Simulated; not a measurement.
# Optical spectrum of TlSe (model structure), level by level, part 2 of 2

Settings are changed, step by step, from a base run on TlSe (model structure). The cell was made here by substitution or stacking, whether or not such a phase is known.

DFT, PBE, plane-wave PAW, default files, scalar-relativistic, independent-particle optical response without local fields.

So far. Step 4 (Open boundary along the normal): The static polarisability stays at 7.14 Å, the least direct gap stays at 0.587 eV, the onset stays at 0.911 eV and the strongest peak stays at 3.87 eV, at 2.3 times the base run's time. Step 6 (Sum at the mesh points, 13×13×1): The static polarisability goes from 7.14 to 7.22 Å and the least direct gap stays at 0.587 eV, in 37 % of the base run's time.

## (7) Spin-orbit coupling

Spin-orbit coupling splits p, d and f bands, most on heavy atoms, and doubles the states to solve for.

This step: DFT, PBE, plane-wave PAW, default files, with spin-orbit coupling, independent-particle optical response without local fields.

input.yaml

```yaml
crystal:
  lattice:
    - [4.2377166815, 0.0, 0.0]
    - [-2.1188583408, 3.6699703002, 0.0]
    - [0.0, 0.0, 20.48]
  atoms:
    - { symbol: Tl, position: [0.0, 0.0, 0.5709971777] }
    - { symbol: Tl, position: [0.0, 0.0, 0.4290028223] }
    - { symbol: Se, position: [0.3333333333, 0.6666666667, 0.6338367221] }
    - { symbol: Se, position: [0.3333333333, 0.6666666667, 0.3661632779] }
kpoints:
  mp_grid: { grid: [7, 7, 1] }
scf:
  occupations: { method: fixed }
hamiltonian:
  xc: pbe
  pseudopotentials: { kind: paw_fr }
magnetization:
  noncollinear: true
  spin_orbit: true
output:
  optics:
    e_range: [0, 15]
    de: 0.05
    sigma: 0.1
    nscf_kmesh: { grid: [15, 15, 1] }
    bands: { spectra_wanted_up_to: 15 }
```

Launch:

```console
$ dft run input.yaml --threads 4 --pin off --max-ram 8192MiB --backend cpu --events-out ev --progress --plain --runs-dir out
```

Numbers of over 12 decimals in the logs are rounded to 6 here.

The program printed:

```text
[...]
Crystal: 4 atoms, lattice volume = 318.511 Å³
Basis set: ecut = 420 eV, 6195 PW (Γ)
Bands: 70, of which v1, the nominal top of the filled ones, is band 58 counted from 1 (57 counted from 0)
[...]
k-points: 8 of 49 (time reversal used)
[...]
SCF 1 converged in 12 iterations: F = -33899.114456 eV  dr2 = 3.19e-12
[...]
SCF converged after 12 iterations
Magnetization: |M| = 0.0000 μB,  M = (+0.0000, +0.0000, +0.0000) μB
[...]
Free energy (F): -33899.114456 eV
[...]
Fermi energy:    -0.986827 eV
[...]
(head of the table of spectra)
# eps_inf(xx yy zz) = 5.585442 5.585442 6.881710
# eps_inf_bands = all
# eps_inf_summed_bands(xx yy zz) = 5.531059 5.531059 6.827794
# eps_inf_completed(xx yy zz) = 5.585442 5.585442 6.881710
# k_sum = mesh_cells
# eps2_relative_error = 0.0008
# eps_inf_relative_error = 0.0038
# f_sum_n_eff(xx yy zz) = 27.206890 27.206890 27.259494 of n_electrons = 58.000000
# f_sum_n_eff_momentum_only(xx yy zz) = 21.235516 21.235516 21.232115
# n_bands = 190
# n_bands_set_by = photon_energy
# valid_up_to_ev = 20.616888
# evaluated_top_ev = 70.650000
# all_electron_strengths = true
# band_completion = completed
# lanczos_steps = 8
# wanted_up_to_ev = 15.000000
# change_inside_cells = 0.0011 (estimated)
```

Elapsed: 7.7 min, on 4 threads of AMD EPYC 9R14 (Zen 4), shared host; peak memory 3.9 GiB.

Read-outs, printed or worked out from the files:

- static polarisability along x: 7.473 Å
- onset (0.5 % absorbance, or the direct gap if higher): 0.7527 eV
- strongest absorbance peak: 3.809 eV
- peak absorbance: 21.15 %
- least direct gap on the mesh: 0.5363 eV
- bands summed: 190
- spectra valid up to: 20.62 eV
- program's estimate of the k-sum error in Im epsilon: 0.08 %
- electrons in the f-sum: 27.21

The absorbance of the free sheet has structure finer than the step of the table below, so its rows give means over 1 eV, whole bins alone (the curve runs from 0 to 15 eV). Peaks (eV: height): base run 2.5: 17.8, 2.9: 17.4, 3.9: 23.7, 5.0: 16.3, 5.7: 19.9, 9.1: 9.92, 13.8: 5.30; spin-orbit coupling 2.5: 16.9, 3.8: 21.1, 4.5: 12.8, 4.9: 17.6, 5.8: 18.3, 9.1: 9.45, 14.8: 5.99.

The runs together. Table of absorbance of the free sheet by photon energy; means over each step:

```
photon energy (eV)  base run (%)  spin-orbit coupling (%)
                 1          1.47                     1.49
                 2          6.03                     5.50
                 3          11.4                     12.4
                 4          13.0                     13.7
                 5          13.5                     13.7
                 6          16.6                     14.3
                 7          9.17                     9.10
                 8          5.19                     6.19
                 9          7.85                     7.75
                10          6.82                     6.48
                11          5.32                     6.16
                12          4.32                     3.37
                13          2.88                     3.67
                14          3.79                     4.29
```

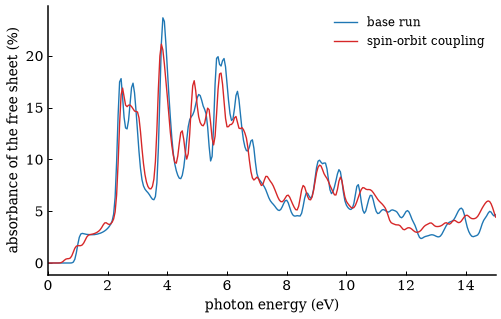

Absorbance of the free sheet against photon energy.

The static polarisability goes from 7.14 to 7.47 Å, the least direct gap goes from 0.587 to 0.536 eV, the onset goes from 0.911 to 0.753 eV and the strongest peak goes from 3.87 to 3.81 eV, at 8.9 times the base run's time.

## (8) Functional PBEsol

The cell stays as it is, so only the potential changes with the functional.

This step: DFT, PBEsol, plane-wave PAW, default files, scalar-relativistic, independent-particle optical response without local fields.

Edit input.yaml of step 7 so:

```diff
@@ -15,7 +15,4 @@
 hamiltonian:
-  xc: pbe
-  pseudopotentials: { kind: paw_fr }
-magnetization:
-  noncollinear: true
-  spin_orbit: true
+  xc: pbesol
+  pseudopotentials: { kind: paw }
 output:
```

The program printed:

```text
[...]
Crystal: 4 atoms, lattice volume = 318.511 Å³
Basis set: ecut = 420 eV, 6195 PW (Γ)
Bands: 35, of which v1, the nominal top of the filled ones, is band 29 counted from 1 (28 counted from 0)
[...]
k-points: 8 of 49 (time reversal used)
[...]
SCF 1 converged in 10 iterations: F = -33440.219082 eV  dr2 = 5.01e-12
[...]
SCF converged after 10 iterations
Free energy (F): -33440.219082 eV
[...]
Fermi energy:    -1.082237 eV
[...]
(head of the table of spectra)
# eps_inf(xx yy zz) = 5.495437 5.495437 7.119330
# eps_inf_bands = all
# eps_inf_summed_bands(xx yy zz) = 5.442075 5.442075 7.066327
# eps_inf_completed(xx yy zz) = 5.495437 5.495437 7.119330
# k_sum = mesh_cells
# eps2_relative_error = 0.0010
# eps_inf_relative_error = 0.0038
# f_sum_n_eff(xx yy zz) = 27.443433 27.443433 27.487567 of n_electrons = 58.000000
# f_sum_n_eff_momentum_only(xx yy zz) = 21.326753 21.326753 21.330062
# n_bands = 96
# n_bands_set_by = photon_energy
# valid_up_to_ev = 21.085735
# evaluated_top_ev = 70.350000
# all_electron_strengths = true
# band_completion = completed
# lanczos_steps = 8
# wanted_up_to_ev = 15.000000
# change_inside_cells = 0.0016 (estimated)
```

The job ended after 51 s (4 threads; peak memory 1.7 GiB; 3.2 min of CPU time).

Read-outs, printed or worked out from the files:

| Property | Result |
| --- | --- |
| static polarisability along x | 7.326 Å |
| onset (0.5 % absorbance, or the direct gap if higher) | 0.8908 eV |
| peak absorbance | 23.87 % |
| least direct gap on the mesh | 0.5622 eV |
| bands summed | 96 |
| spectra valid up to | 21.09 eV |
| program's estimate of the k-sum error in Im epsilon | 0.1 % |
| electrons in the f-sum | 27.44 |

The absorbance of the free sheet has structure finer than the step of the table below, so its rows give means over 1 eV, whole bins alone (the curve runs from 0 to 15 eV). Peaks (eV: height): base run 2.5: 17.8, 2.9: 17.4, 3.9: 23.7, 5.0: 16.3, 5.7: 19.9, 9.1: 9.92, 13.8: 5.30; functional PBEsol 2.4: 18.0, 2.8: 18.0, 3.8: 23.8, 5.0: 16.2, 5.8: 20.0, 9.1: 9.33.

The runs together. Table of absorbance of the free sheet by photon energy; means over each step:

```csv
photon energy (eV),base run (%),functional PBEsol (%)
1,1.47,1.52
2,6.03,6.24
3,11.4,11.5
4,13.0,13.2
5,13.5,13.6
6,16.6,16.7
7,9.17,8.69
8,5.19,5.15
9,7.85,7.84
10,6.82,6.72
11,5.32,5.25
12,4.32,4.17
13,2.88,2.92
14,3.79,3.71
```

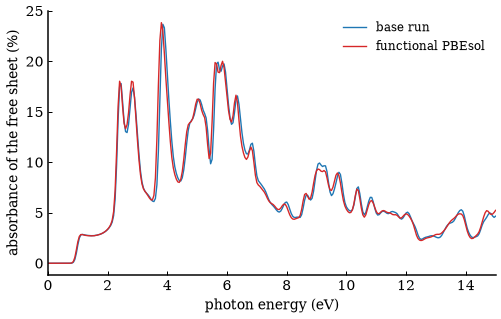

Absorbance of the free sheet, plotted against photon energy.

The static polarisability goes from 7.14 to 7.33 Å, the least direct gap goes from 0.587 to 0.562 eV, the onset goes from 0.911 to 0.891 eV and the strongest peak goes from 3.87 to 3.81 eV, at about the same cost.

## (9) The ladder

Missteps, static runs and runs along another axis are left out of this table.

Times are for 4 threads of AMD EPYC 9R14 (Zen 4), shared host. The runs compared:

```
no.                                                run  static polarisability along x (Å)  least direct gap on the mesh (eV)     time  memory (GiB)
  1                                           spectrum                              7.143                             0.5870     52 s           1.7
  2                     open boundary along the normal                              7.143                             0.5870    2 min           2.1
  3  sum at the mesh points, 13×13×1 (k not converged)                              7.222                             0.5870     19 s           1.1
  4                                spin-orbit coupling                              7.473                             0.5363  7.7 min           3.9
  5                                  functional PBEsol                              7.326                             0.5622     51 s           1.7
```

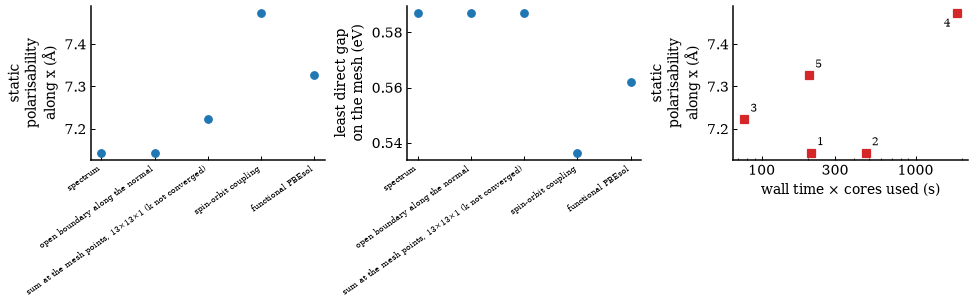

The series as plots; the last panel sets the first result against cost, with the runs numbered as in the table.

## (10) Results

```json
{"static polarisability along x": "7.14 Å", "onset (0.5 % absorbance, or the direct gap if higher)": "0.911 eV", "strongest absorbance peak": "3.87 eV", "peak absorbance": "23.9 %"}
```

The static polarisability, missteps apart, moves most in “spin-orbit coupling” (+5 %), “functional PBEsol” (+3 %) and “sum at the mesh points, 13×13×1” (+1 %). It changes by under 1 % in “open boundary along the normal”. In the base run the highest peak of the absorbance is 23.9 % of normally incident light, at 3.87 eV (E ∥ x, up to 15 eV). Across the runs of step 9 the static polarisability along x runs from 7.14 Å (open boundary along the normal) to 7.47 Å (spin-orbit coupling), while the wall time spans a factor of 24. Excitons and phonon-assisted transitions are missing, and so are local fields; PBE gaps are as a rule too small, which pulls the onset down and the polarisability up, while the missing spin-orbit coupling works the other way with such heavy atoms. In the base run ε includes the program's bounded estimate of what the bands above those summed add. Spin-orbit coupling is left out of the base run although heavy atoms are present. In the base run the cell is 20.5 Å high, and the in-plane polarisability is (ε − 1) times that height over 4π; a run in another cell uses its own height.

[Logs are printed without paths, hosts, clocks, repeated set-up lines and the standing remarks that a program may print on its own settings, such as how far it seeks lower states.]

[Hosts, paths, dates, database ids (printed as entryN), source tags and the programs' standing remarks are cut or masked in the printed files.]
